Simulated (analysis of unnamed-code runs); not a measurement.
# Charge states of H_i in Li₂CdCl₄

An H interstitial, placed behind a Cl atom, on its antibonding side (H_i) in Li₂CdCl₄ (Imma), in a supercell of 56 atoms, by PBEsol in Quantum ESPRESSO. Formation energies are given with chemical potentials of the pure elements. Each straight piece belongs to one charge state, whose charge is the slope; dots mark the transition levels.

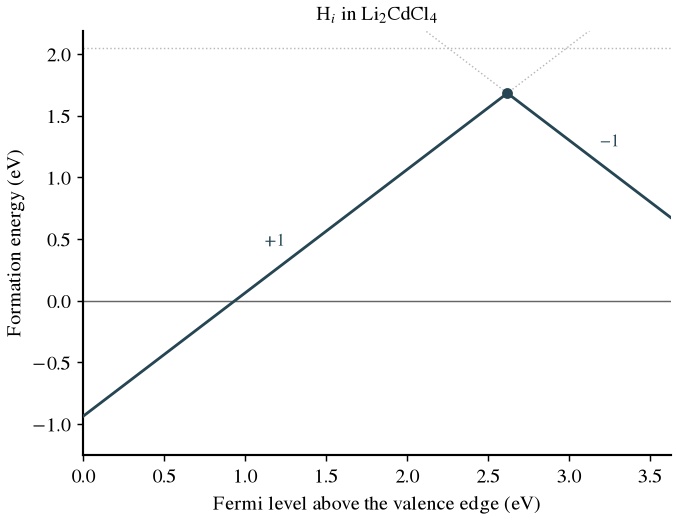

**Which charge state is the lowest with the Fermi level 2.9 eV above the valence edge, and what does the defect cost there?** −1, at 1.40 eV.

**Where is the level ε(+1/−1)?** 2.62 eV above the valence edge, which is 1.01 eV below the conduction edge.

Where a line runs below zero the crystal would take up the defect until the Fermi level has moved. Charge states from +1 to −1 were run. Only this site was run; in some charge states another one may be lower. The corrections for finite cell size reach 0.26 eV. PBEsol gives a gap of 3.63 eV, probably less than the measured one, and it can misplace deep levels by an eV or more. H is taken from the pure element. If one of its compounds is more stable under these conditions, the defect costs more, by the same amount in every charge state. Whether Li₂CdCl₄ takes this structure at room conditions isn't tested here.

Unless a measurement is named, the values are calculated.

Measured cost of this study's runs, whether or not they are used above (Li16Cd8HCl32, 57 atoms), on shared hosts:

| program | run | level | charge | k-mesh | cutoff | hardware | wall time |
| --- | --- | --- | --- | --- | --- | --- | --- |
| unnamed code | relaxation of atoms | PBEsol | -1 | 1×1×1 | 420 eV | 2 threads of Arm Neoverse V1 | 14 min |
| unnamed code | relaxation of atoms | PBEsol, spin-polarised | 0 | 1×1×1 | 420 eV | 2 threads of Arm Neoverse V1 | 15 min |
| unnamed code | relaxation of atoms | PBEsol | +1 | 1×1×1 | 420 eV | 2 threads of Arm Neoverse V1 | 4.4 min |
